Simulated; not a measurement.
# V_Br in LiBr: formation energy and charge states

A Br vacancy (V_Br) in LiBr (Fm3̄m), in a supercell of 54 atoms. The total energies were computed with r²SCAN, at geometries from PBEsol. Zero on the horizontal axis is the valence edge.

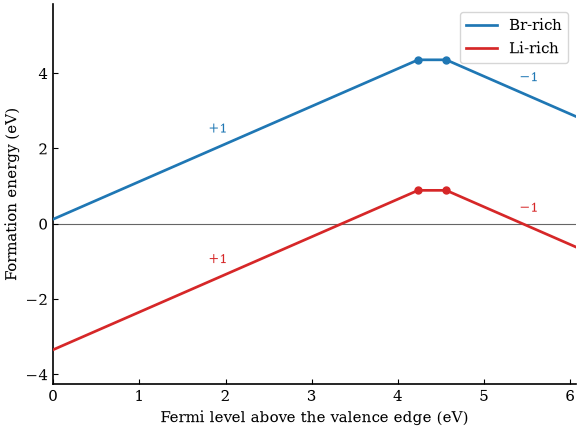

As the Fermi level rises through the gap, the lowest state goes +1 → 0 → −1. The transition levels are ε(+1/0) = 4.23 eV and ε(0/−1) = 4.56 eV, counted from the valence edge. Going from Br-rich to Li-rich conditions lowers all formation energies by 3.47 eV and leaves the transition levels where they are. Under Li-rich conditions the energy falls below zero for some positions of the Fermi level, where the crystal would take up the defect by itself. Each limit is set by that element alone; where another compound of these elements is stable, the true range is narrower. Charge states from +1 to −1 were run. Charged states carry corrections for the periodic images and the potential's zero, of up to 0.42 eV. The gap is 6.06 eV in r²SCAN, as a rule still less than the measured one.

Measured cost of this study's runs, whether or not they are used above, all on 4 threads of Arm Neoverse V2, shared host:

| run | level | formula | atoms | charge | k-mesh | cutoff | wall time |
| --- | --- | --- | --- | --- | --- | --- | --- |
| SCF | r2SCAN | Li27Br26 | 53 | -1 | 2×2×2 | 500 eV | 78 s |
| SCF and fields at the nuclei | r2SCAN, spin-polarised | Li27Br26 | 53 | 0 | 2×2×2 | 500 eV | 3.7 min |
| SCF | r2SCAN | Li27Br26 | 53 | +1 | 2×2×2 | 500 eV | 73 s |
| SCF and bands | r2SCAN | LiBr | 2 | 0 | 6×6×6 | 500 eV | 1.4 s |
| place-levels (post-processing) | r2SCAN | Li27Br26 | 53 | 0 | – | – | 0.16 s |

Each time is that of one step. Some steps read the files of earlier runs, which need not all be listed here.
